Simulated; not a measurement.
# C₄H₈O: a spread of methods and bases

How do the results and run time of C₄H₈O respond when the settings are drawn wide?

Method: the settings change from run to run; program: unnamed code, Gaussian basis.

## 1. The molecule

An earlier PBE0-D4 in a triple-zeta def2 set relaxation fixed the geometry.

SMILES `CCC(C)=O`, 13 atoms, charge 0, spin multiplicity 1.

Atoms are counted from 1 here; the program's logs count them from 0.

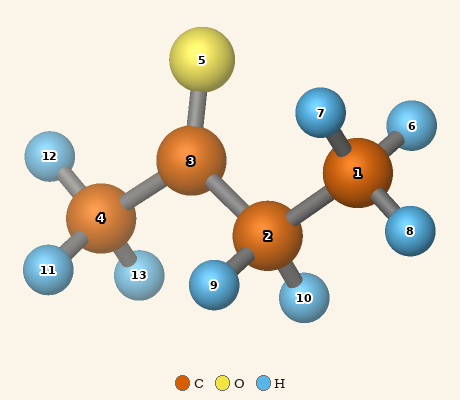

The geometry (carbon orange, oxygen yellow, hydrogen blue); atoms are numbered from 1 in the order of the file.

## 2. PBEsol/cc-pVTZ-DK

Options: charge -1, multiplicity 2, restricted open-shell orbitals, density fitting with cc-pVTZ-jkfit, D3(BJ) dispersion.

Contents of in.yaml:

```yaml
crystal:
  periodic: [false, false, false]
  atoms:
    - {symbol: C, position_ang: [0.061055, 1.040858, -1.602510]}
    - {symbol: C, position_ang: [-0.027029, -0.165588, -0.693225]}
    - {symbol: C, position_ang: [0.050352, 0.172027, 0.777966]}
    - {symbol: C, position_ang: [-0.056760, -0.986723, 1.734581]}
    - {symbol: O, position_ang: [0.188531, 1.305323, 1.166489]}
    - {symbol: H, position_ang: [-0.748466, 1.742924, -1.397679]}
    - {symbol: H, position_ang: [0.998185, 1.577409, -1.448016]}
    - {symbol: H, position_ang: [0.002301, 0.741691, -2.650648]}
    - {symbol: H, position_ang: [0.772269, -0.886259, -0.906818]}
    - {symbol: H, position_ang: [-0.957515, -0.723451, -0.856198]}
    - {symbol: H, position_ang: [0.715099, -1.731005, 1.520175]}
    - {symbol: H, position_ang: [0.043951, -0.635108, 2.759655]}
    - {symbol: H, position_ang: [-1.021571, -1.486996, 1.611127]}
basis:
  gaussian: {orbitals: cc-pVTZ-DK, fitting: {mean_field: cc-pVTZ-jkfit}}
total_charge: -1
magnetization: {spin_polarized: false, initial_magnetization: 1}
hamiltonian: {xc: {name: PBEsol}, dispersion: d3bj}
```

On the command line:

```bash
$ dft run in.yaml --threads 4 --pin off --events-out ev --progress --plain --max-ram 10444MiB
```

Output:

```text
Functional definition: PBEsol
  name "PBEsol"
  cite "Perdew et al., Phys. Rev. Lett. 100, 136406 (2008) doi:10.1103/PhysRevLett.100.136406"
  cite "Perdew, Burke & Ernzerhof, Phys. Rev. Lett. 77, 3865 (1996) doi:10.1103/PhysRevLett.77.3865"
  parent pbesol
  exchange = pbesol_x
  correlation = pbesol_c
635 factors; integrals over basis functions are off by at most 7.0e-1 eV
mean field evaluation 1: about -6285.3252 eV, gradient 6.5e1 eV
mean field evaluation 2: about -6285.3303 eV, gradient 6.5e1 eV
mean field evaluation 4: about -6290.0229 eV, gradient 4.9e1 eV
mean field evaluation 8: about -6294.4104 eV, gradient 1.7e1 eV
mean field evaluation 16: about -6295.5483 eV, gradient 3.0e-2 eV
mean field evaluation 32: about -6295.5489 eV, gradient 2.8e-2 eV
mean field evaluation 64: about -6252.6292 eV, gradient 9.5e1 eV
mean field evaluation 96: about -6283.3341 eV, gradient 1.9e1 eV
mean field -6295.54838288 eV, -231.3571357947 hartree, gradient 2.7e-5 eV, S^2 0.750000; 10 other end points of the search recorded, 0 dependent functions left out
reference -6295.54842574 eV, -231.3571373700 hartree; 21, 20 occupied and 241, 242 virtual orbitals, 635 factors
Total energy: -6295.63452642 eV, -231.3603015116 hartree
Relativity: scalar
```

Wall time 16 s (4 threads of Intel Xeon at 2.80GHz, shared host).

## 3. B97/6-31G

This run has charge +1, multiplicity 2, restricted open-shell orbitals, atoms shaken by 0.08 Å, density fitting with def2-universal-jkfit, the search for lower states set to light.

Contents of in.yaml:

```yaml
crystal:
  periodic: [false, false, false]
  atoms:
    - {symbol: C, position_ang: [0.121595, 1.057616, -1.705411]}
    - {symbol: C, position_ang: [-0.048258, -0.256710, -0.765797]}
    - {symbol: C, position_ang: [0.100284, 0.118259, 0.714142]}
    - {symbol: C, position_ang: [-0.120920, -0.931557, 1.763397]}
    - {symbol: O, position_ang: [0.129277, 1.202571, 1.182430]}
    - {symbol: H, position_ang: [-0.790318, 1.799580, -1.164635]}
    - {symbol: H, position_ang: [0.952009, 1.648044, -1.455536]}
    - {symbol: H, position_ang: [0.050227, 0.813424, -2.680329]}
    - {symbol: H, position_ang: [0.890361, -0.979024, -0.897026]}
    - {symbol: H, position_ang: [-0.984323, -0.675647, -0.758642]}
    - {symbol: H, position_ang: [0.730983, -1.702833, 1.659045]}
    - {symbol: H, position_ang: [0.069120, -0.656133, 2.855013]}
    - {symbol: H, position_ang: [-1.017528, -1.484800, 1.576810]}
basis:
  gaussian: {orbitals: 6-31G, fitting: {mean_field: def2-universal-jkfit}}
total_charge: 1
magnetization: {spin_polarized: false, initial_magnetization: 1}
hamiltonian: {xc: {name: B97}}
scf: {lower_state_search: light}
output: {forces: true}
```

The command is unchanged.

Output (excerpt; [...] marks lines left out):

```text
Functional definition: B97
  name "B97"
  cite "Becke, J. Chem. Phys. 107, 8554 (1997) doi:10.1063/1.475007"
[...]
      + integral(e_c_pw_opposite_spin*poly(b97_u_opposite, cos0, cos1, cos2))
521 factors; integrals over basis functions are off by at most 7.5e-2 eV
[...]
mean field -6310.76174904 eV, -231.9162166892 hartree, gradient 6.0e-5 eV, S^2 0.750000; 3 other end points of the search recorded, 0 dependent functions left out
[...]
reference -6310.76176517 eV, -231.9162172821 hartree; 20, 19 occupied and 41, 42 virtual orbitals, 521 factors
Total energy: -6310.76176517 eV, -231.9162172821 hartree
Atom 0 at     0.121595     1.057616    -1.705411 Å, force    -4.178188     0.983220     6.877672 eV/Å
Atom 1 at    -0.048258    -0.256710    -0.765797 Å, force     5.954949     1.891205    -0.726282 eV/Å
Atom 2 at     0.100284     0.118259     0.714142 Å, force    -1.286315    -3.165279    -0.840055 eV/Å
Atom 3 at    -0.120920    -0.931557     1.763397 Å, force     3.196691    -2.553254     2.222517 eV/Å
Atom 4 at     0.129277     1.202571     1.182430 Å, force     0.702386     4.662072     1.120924 eV/Å
Atom 5 at    -0.790318     1.799580    -1.164635 Å, force     2.050587    -1.850425    -2.551958 eV/Å
Atom 6 at     0.952009     1.648044    -1.455536 Å, force     1.857657     0.399509     0.123093 eV/Å
Atom 7 at     0.050227     0.813424    -2.680329 Å, force    -0.653329    -0.589842    -3.512033 eV/Å
Atom 8 at     0.890361    -0.979024    -0.897026 Å, force    -2.263379     0.813879    -0.119609 eV/Å
Atom 9 at    -0.984323    -0.675647    -0.758642 Å, force    -2.476335    -1.698509    -0.697734 eV/Å
Atom 10 at     0.730983    -1.702833     1.659045 Å, force    -0.911063     0.830796    -0.415237 eV/Å
Atom 11 at     0.069120    -0.656133     2.855013 Å, force    -0.958793     0.400869    -1.475519 eV/Å
Atom 12 at    -1.017528    -1.484800     1.576810 Å, force    -1.034870    -0.124243    -0.005779 eV/Å
Dipole moment:     0.028687    -0.577409     0.174264 e Å
```

It took 4 s on 4 threads of Intel Xeon at 2.80GHz, shared host.

Largest force 8.107 eV/Å.

## 4. wPBEh/ANO-RCC-VTZP

Contents of in.yaml:

```yaml
crystal:
  periodic: [false, false, false]
  atoms:
    - {symbol: C, position_ang: [0.061055, 1.040858, -1.602510]}
    - {symbol: C, position_ang: [-0.027029, -0.165588, -0.693225]}
    - {symbol: C, position_ang: [0.050352, 0.172027, 0.777966]}
    - {symbol: C, position_ang: [-0.056760, -0.986723, 1.734581]}
    - {symbol: O, position_ang: [0.188531, 1.305323, 1.166489]}
    - {symbol: H, position_ang: [-0.748466, 1.742924, -1.397679]}
    - {symbol: H, position_ang: [0.998185, 1.577409, -1.448016]}
    - {symbol: H, position_ang: [0.002301, 0.741691, -2.650648]}
    - {symbol: H, position_ang: [0.772269, -0.886259, -0.906818]}
    - {symbol: H, position_ang: [-0.957515, -0.723451, -0.856198]}
    - {symbol: H, position_ang: [0.715099, -1.731005, 1.520175]}
    - {symbol: H, position_ang: [0.043951, -0.635108, 2.759655]}
    - {symbol: H, position_ang: [-1.021571, -1.486996, 1.611127]}
basis:
  gaussian: {orbitals: ANO-RCC-VTZP}
hamiltonian: {xc: {name: wPBEh}}
output: {forces: true}
```

Launched as before.

Output (excerpt; [...] marks lines left out):

```text
Functional definition: wPBEh
  name "wPBEh"
  cite "Heyd, Scuseria & Ernzerhof, J. Chem. Phys. 118, 8207 (2003) doi:10.1063/1.1564060"
  cite "Krukau, Vydrov, Izmaylov & Scuseria, J. Chem. Phys. 125, 224106 (2006) doi:10.1063/1.2404663"
  cite "Heyd & Scuseria, J. Chem. Phys. 120, 7274 (2004) doi:10.1063/1.1668634"
  cite "Ernzerhof & Perdew, J. Chem. Phys. 109, 3313 (1998) doi:10.1063/1.476928"
  cite "Perdew, Burke & Ernzerhof, Phys. Rev. Lett. 77, 3865 (1996) doi:10.1103/PhysRevLett.77.3865"
  parent pbe
[...]
1576 factors; their error is unknown
144 factors; integrals over basis functions are off by at most 7.7e-7 eV
[...]
mean field -6324.67468187 eV, -232.4275075403 hartree, gradient 1.4e-5 eV, S^2 0.000000; 0 other end points of the search recorded, 0 dependent functions left out
[...]
Atom 3 at    -0.056760    -0.986723     1.734581 Å, force    -0.001007    -0.022578     0.030350 eV/Å
Atom 4 at     0.188531     1.305323     1.166489 Å, force    -0.001509    -0.014512     0.001529 eV/Å
Atom 5 at    -0.748466     1.742924    -1.397679 Å, force     0.030986    -0.024706    -0.011274 eV/Å
Atom 6 at     0.998185     1.577409    -1.448016 Å, force    -0.035614    -0.018832    -0.008576 eV/Å
Atom 7 at     0.002301     0.741691    -2.650648 Å, force     0.002593     0.014238     0.039765 eV/Å
Atom 8 at     0.772269    -0.886259    -0.906818 Å, force    -0.029543     0.024001     0.009301 eV/Å
Atom 9 at    -0.957515    -0.723451    -0.856198 Å, force     0.034413     0.018124     0.007354 eV/Å
Atom 10 at     0.715099    -1.731005     1.520175 Å, force    -0.028540     0.023810     0.008902 eV/Å
Atom 11 at     0.043951    -0.635108     2.759655 Å, force    -0.004456    -0.018033    -0.038977 eV/Å
Atom 12 at    -1.021571    -1.486996     1.611127 Å, force     0.034474     0.015121     0.005660 eV/Å
Dipole moment:    -0.070653    -0.567406    -0.214757 e Å
```

Wall time 13 s (4 threads of Intel Xeon at 2.80GHz, shared host); peak memory 1.1 GiB.

Largest force 0.057 eV/Å, dipole 2.93 D.

## 5. PBE0/def2-mTZVP

Set apart from the defaults: unrestricted orbitals, atoms shaken by 0.03 Å, the search for lower states set to light.

Contents of in.yaml:

```yaml
crystal:
  periodic: [false, false, false]
  atoms:
    - {symbol: C, position_ang: [0.057258, 1.040686, -1.574496]}
    - {symbol: C, position_ang: [-0.029222, -0.188934, -0.695947]}
    - {symbol: C, position_ang: [0.006472, 0.161873, 0.758920]}
    - {symbol: C, position_ang: [-0.088965, -1.039657, 1.730639]}
    - {symbol: O, position_ang: [0.181150, 1.264591, 1.191671]}
    - {symbol: H, position_ang: [-0.740621, 1.793542, -1.341672]}
    - {symbol: H, position_ang: [0.969220, 1.608369, -1.457785]}
    - {symbol: H, position_ang: [-0.058602, 0.770928, -2.682741]}
    - {symbol: H, position_ang: [0.697197, -0.908000, -0.947662]}
    - {symbol: H, position_ang: [-0.966196, -0.680850, -0.819385]}
    - {symbol: H, position_ang: [0.709583, -1.730933, 1.534296]}
    - {symbol: H, position_ang: [0.094409, -0.659470, 2.691320]}
    - {symbol: H, position_ang: [-1.048657, -1.463693, 1.591899]}
basis:
  gaussian: {orbitals: def2-mTZVP}
magnetization: {spin_polarized: true, initial_magnetization: 0}
hamiltonian: {xc: {name: PBE0}}
scf: {lower_state_search: light}
output: {forces: true}
```

The command is unchanged.

Output (excerpt; [...] marks lines left out):

```text
Functional definition: PBE0
  name "PBE0"
  cite "Adamo & Barone, J. Chem. Phys. 110, 6158 (1999) doi:10.1063/1.478522"
  cite "Perdew, Burke & Ernzerhof, Phys. Rev. Lett. 77, 3865 (1996) doi:10.1103/PhysRevLett.77.3865"
  parent pbe
[...]
1204 factors; integrals over basis functions are off by at most 1.2e-3 eV
[...]
mean field -6319.87804088 eV, -232.2512342350 hartree, gradient 8.4e-5 eV, S^2 0.000000; 0 other end points of the search recorded, 0 dependent functions left out
[...]
reference -6319.87807327 eV, -232.2512354255 hartree; 20, 20 occupied and 104, 104 virtual orbitals, 1204 factors
Total energy: -6319.87807327 eV, -232.2512354255 hartree
Atom 0 at     0.057258     1.040686    -1.574496 Å, force    -1.190053     0.411008    -1.641280 eV/Å
Atom 1 at    -0.029222    -0.188934    -0.695947 Å, force    -0.693100     2.113636     0.162118 eV/Å
[...]
Atom 3 at    -0.088965    -1.039657     1.730639 Å, force     0.671615     1.513685    -1.642939 eV/Å
Atom 4 at     0.181150     1.264591     1.191671 Å, force    -0.138835     1.041692    -0.010830 eV/Å
Atom 5 at    -0.740621     1.793542    -1.341672 Å, force     0.446170    -0.816733    -0.122618 eV/Å
Atom 6 at     0.969220     1.608369    -1.457785 Å, force     0.498785    -0.136487     0.081093 eV/Å
Atom 7 at    -0.058602     0.770928    -2.682741 Å, force     0.211773     0.336976     1.480233 eV/Å
Atom 8 at     0.697197    -0.908000    -0.947662 Å, force     1.180029    -0.996258    -0.116269 eV/Å
Atom 9 at    -0.966196    -0.680850    -0.819385 Å, force    -1.006171    -0.562309    -0.414230 eV/Å
Atom 10 at     0.709583    -1.730933     1.534296 Å, force     0.195195    -0.672160    -0.428072 eV/Å
Atom 11 at     0.094409    -0.659470     2.691320 Å, force    -0.246950     0.454526     1.509992 eV/Å
Atom 12 at    -1.048657    -1.463693     1.591899 Å, force    -0.959929    -0.880477     0.226217 eV/Å
Dipole moment:    -0.065186    -0.526641    -0.229965 e Å
```

Run time: 3.1 s. Hardware: 4 threads of Intel Xeon at 2.80GHz, shared host.

Largest force 2.333 eV/Å, dipole 2.78 D, ⟨S²⟩ 0.000.

## 6. wB97X-V/def2-mTZVP

This run has density fitting with cc-pVTZ-jkfit, relativity set to scalar, high accuracy.

Contents of in.yaml:

```yaml
crystal:
  periodic: [false, false, false]
  atoms:
    - {symbol: C, position_ang: [0.061055, 1.040858, -1.602510]}
    - {symbol: C, position_ang: [-0.027029, -0.165588, -0.693225]}
    - {symbol: C, position_ang: [0.050352, 0.172027, 0.777966]}
    - {symbol: C, position_ang: [-0.056760, -0.986723, 1.734581]}
    - {symbol: O, position_ang: [0.188531, 1.305323, 1.166489]}
    - {symbol: H, position_ang: [-0.748466, 1.742924, -1.397679]}
    - {symbol: H, position_ang: [0.998185, 1.577409, -1.448016]}
    - {symbol: H, position_ang: [0.002301, 0.741691, -2.650648]}
    - {symbol: H, position_ang: [0.772269, -0.886259, -0.906818]}
    - {symbol: H, position_ang: [-0.957515, -0.723451, -0.856198]}
    - {symbol: H, position_ang: [0.715099, -1.731005, 1.520175]}
    - {symbol: H, position_ang: [0.043951, -0.635108, 2.759655]}
    - {symbol: H, position_ang: [-1.021571, -1.486996, 1.611127]}
basis:
  gaussian: {orbitals: def2-mTZVP, fitting: {mean_field: cc-pVTZ-jkfit}}
hamiltonian: {xc: {name: wB97X-V}, pseudopotentials: {relativity: scalar}}
accuracy: high
```

Launched as before.

Output (excerpt; [...] marks lines left out):

```text
Functional definition: wB97X-V
  name "wB97X-V"
  cite "Mardirossian & Head-Gordon, Phys. Chem. Chem. Phys. 16, 9904 (2014) doi:10.1039/C3CP54374A"
  cite "Becke, J. Chem. Phys. 107, 8554 (1997) doi:10.1063/1.475007"
  cite "Vydrov & Van Voorhis, J. Chem. Phys. 133, 244103 (2010) doi:10.1063/1.3521275"
[...]
      + integral(e_c_pw_opposite_spin*poly(b97_u_opposite, cos0, cos1)) + vv10(b, c)
635 factors; integrals over basis functions are off by at most 1.7e-1 eV
635 factors; integrals over basis functions are off by at most 1.1e-5 eV
[...]
mean field -6328.71513458 eV, -232.5759914385 hartree, gradient 5.5e-8 eV, S^2 0.000000; 0 other end points of the search recorded, 0 dependent functions left out
reference -6328.71513437 eV, -232.5759914310 hartree; 20, 20 occupied and 104, 104 virtual orbitals, 635 factors
Total energy: -6328.71513437 eV, -232.5759914310 hartree
Relativity: scalar
```

Run time: 15 s. Hardware: 4 threads of Intel Xeon at 2.80GHz, shared host.

## 7. wB97X-V/aug-pcseg-2

Set apart from the defaults: atoms shaken by 0.03 Å, a point charge of 0.50 e beside it.

Contents of in.yaml:

```yaml
crystal:
  periodic: [false, false, false]
  atoms:
    - {symbol: C, position_ang: [0.057261, 1.015044, -1.639189]}
    - {symbol: C, position_ang: [-0.010538, -0.128836, -0.712616]}
    - {symbol: C, position_ang: [0.008429, 0.124620, 0.815237]}
    - {symbol: C, position_ang: [-0.024695, -0.968750, 1.775485]}
    - {symbol: O, position_ang: [0.161592, 1.343364, 1.133369]}
    - {symbol: H, position_ang: [-0.768801, 1.740723, -1.436742]}
    - {symbol: H, position_ang: [1.056203, 1.614579, -1.434248]}
    - {symbol: H, position_ang: [0.019704, 0.702869, -2.647143]}
    - {symbol: H, position_ang: [0.780987, -0.852372, -0.917677]}
    - {symbol: H, position_ang: [-0.958642, -0.669330, -0.850930]}
    - {symbol: H, position_ang: [0.770662, -1.743120, 1.564663]}
    - {symbol: H, position_ang: [0.043692, -0.670888, 2.776360]}
    - {symbol: H, position_ang: [-1.022986, -1.452209, 1.554572]}
basis:
  gaussian: {orbitals: aug-pcseg-2, point_charges: [{charge: 0.50, position_ang: [5.617, 0.144, 0.394]}]}
hamiltonian: {xc: {name: wB97X-V}}
output: {forces: true}
```

Same command.

Output (excerpt; [...] marks lines left out):

```text
Functional definition: wB97X-V
  name "wB97X-V"
  cite "Mardirossian & Head-Gordon, Phys. Chem. Chem. Phys. 16, 9904 (2014) doi:10.1039/C3CP54374A"
  cite "Becke, J. Chem. Phys. 107, 8554 (1997) doi:10.1063/1.475007"
  cite "Vydrov & Van Voorhis, J. Chem. Phys. 133, 244103 (2010) doi:10.1063/1.3521275"
[...]
      + integral(e_c_pw_opposite_spin*poly(b97_u_opposite, cos0, cos1)) + vv10(b, c)
1499 factors; their error is unknown
740 factors; integrals over basis functions are off by at most 2.7e-5 eV
[...]
mean field -6325.71710386 eV, -232.4658158419 hartree, gradient 6.1e-5 eV, S^2 0.000000; 0 other end points of the search recorded, 0 dependent functions left out
[...]
reference -6325.71710067 eV, -232.4658157247 hartree; 20, 20 occupied and 394, 394 virtual orbitals, 1499 factors
Total energy: -6325.71710067 eV, -232.4658157247 hartree
[...]
Atom 3 at    -0.024695    -0.968750     1.775485 Å, force    -0.823271    -2.588140    -1.580042 eV/Å
Atom 4 at     0.161592     1.343364     1.133369 Å, force    -0.663697    -3.534153    -0.040408 eV/Å
Atom 5 at    -0.768801     1.740723    -1.436742 Å, force     0.623764    -0.509974    -0.244346 eV/Å
Atom 6 at     1.056203     1.614579    -1.434248 Å, force    -1.939984    -1.074364    -0.620920 eV/Å
Atom 7 at     0.019704     0.702869    -2.647143 Å, force     0.018847    -0.351650    -1.193315 eV/Å
Atom 8 at     0.780987    -0.852372    -0.917677 Å, force     0.054519    -0.250713    -0.054065 eV/Å
Atom 9 at    -0.958642    -0.669330    -0.850930 Å, force     0.099491    -0.231365    -0.303106 eV/Å
Atom 10 at     0.770662    -1.743120     1.564663 Å, force    -0.830525     0.748534     0.031292 eV/Å
Atom 11 at     0.043692    -0.670888     2.776360 Å, force    -0.021795     0.661440     1.425574 eV/Å
Atom 12 at    -1.022986    -1.452209     1.554572 Å, force     0.944231     0.026493     0.621310 eV/Å
Dipole moment:    -0.166953    -0.668587    -0.165425 e Å
```

Wall time 24 s (4 threads of Intel Xeon at 2.80GHz, shared host); peak memory 2.3 GiB.

Largest force 6.353 eV/Å, dipole 3.40 D.

## 8. B3LYP5/def2-mTZVP

This run has relativity set to scalar.

Contents of in.yaml:

```yaml
crystal:
  periodic: [false, false, false]
  atoms:
    - {symbol: C, position_ang: [0.061055, 1.040858, -1.602510]}
    - {symbol: C, position_ang: [-0.027029, -0.165588, -0.693225]}
    - {symbol: C, position_ang: [0.050352, 0.172027, 0.777966]}
    - {symbol: C, position_ang: [-0.056760, -0.986723, 1.734581]}
    - {symbol: O, position_ang: [0.188531, 1.305323, 1.166489]}
    - {symbol: H, position_ang: [-0.748466, 1.742924, -1.397679]}
    - {symbol: H, position_ang: [0.998185, 1.577409, -1.448016]}
    - {symbol: H, position_ang: [0.002301, 0.741691, -2.650648]}
    - {symbol: H, position_ang: [0.772269, -0.886259, -0.906818]}
    - {symbol: H, position_ang: [-0.957515, -0.723451, -0.856198]}
    - {symbol: H, position_ang: [0.715099, -1.731005, 1.520175]}
    - {symbol: H, position_ang: [0.043951, -0.635108, 2.759655]}
    - {symbol: H, position_ang: [-1.021571, -1.486996, 1.611127]}
basis:
  gaussian: {orbitals: def2-mTZVP}
hamiltonian: {xc: {name: B3LYP5}, pseudopotentials: {relativity: scalar}}
output: {forces: true}
```

The command is unchanged.

Output (excerpt; [...] marks lines left out):

```text
Functional definition: B3LYP5
  name "B3LYP5"
  cite "Stephens, Devlin, Chabalowski & Frisch, J. Phys. Chem. 98, 11623 (1994) doi:10.1021/j100096a001"
  cite "Becke, Phys. Rev. A 38, 3098 (1988) doi:10.1103/PhysRevA.38.3098"
  cite "Lee, Yang & Parr, Phys. Rev. B 37, 785 (1988) doi:10.1103/PhysRevB.37.785"
  cite "Vosko, Wilk & Nusair, Can. J. Phys. 58, 1200 (1980) doi:10.1139/p80-159"
[...]
1204 factors; integrals over basis functions are off by at most 1.2e-3 eV
[...]
mean field -6326.81513975 eV, -232.5061679164 hartree, gradient 3.7e-5 eV, S^2 0.000000; 0 other end points of the search recorded, 0 dependent functions left out
[...]
reference -6326.81542834 eV, -232.5061785221 hartree; 20, 20 occupied and 104, 104 virtual orbitals, 1204 factors
Total energy: -6326.81542834 eV, -232.5061785221 hartree
Relativity: scalar
[...]
Atom 3 at    -0.056760    -0.986723     1.734581 Å, force    -0.017011    -0.163303     0.135683 eV/Å
Atom 4 at     0.188531     1.305323     1.166489 Å, force     0.082914     0.672959     0.256079 eV/Å
Atom 5 at    -0.748466     1.742924    -1.397679 Å, force     0.015623     0.000974    -0.029346 eV/Å
Atom 6 at     0.998185     1.577409    -1.448016 Å, force    -0.017490     0.003276    -0.027880 eV/Å
Atom 7 at     0.002301     0.741691    -2.650648 Å, force     0.001505     0.017194    -0.003194 eV/Å
Atom 8 at     0.772269    -0.886259    -0.906818 Å, force    -0.009511     0.005402    -0.035237 eV/Å
Atom 9 at    -0.957515    -0.723451    -0.856198 Å, force     0.009016     0.003301    -0.034607 eV/Å
Atom 10 at     0.715099    -1.731005     1.520175 Å, force    -0.010185    -0.013021     0.040073 eV/Å
Atom 11 at     0.043951    -0.635108     2.759655 Å, force    -0.004707    -0.032888    -0.012209 eV/Å
Atom 12 at    -1.021571    -1.486996     1.611127 Å, force     0.009434    -0.016760     0.040147 eV/Å
Dipole moment:    -0.069470    -0.559230    -0.205874 e Å
```

Run time: 2.4 s. Hardware: 4 threads of Intel Xeon at 2.80GHz, shared host.

Largest force 0.725 eV/Å, dipole 2.88 D.

[end of part 1 of 2]
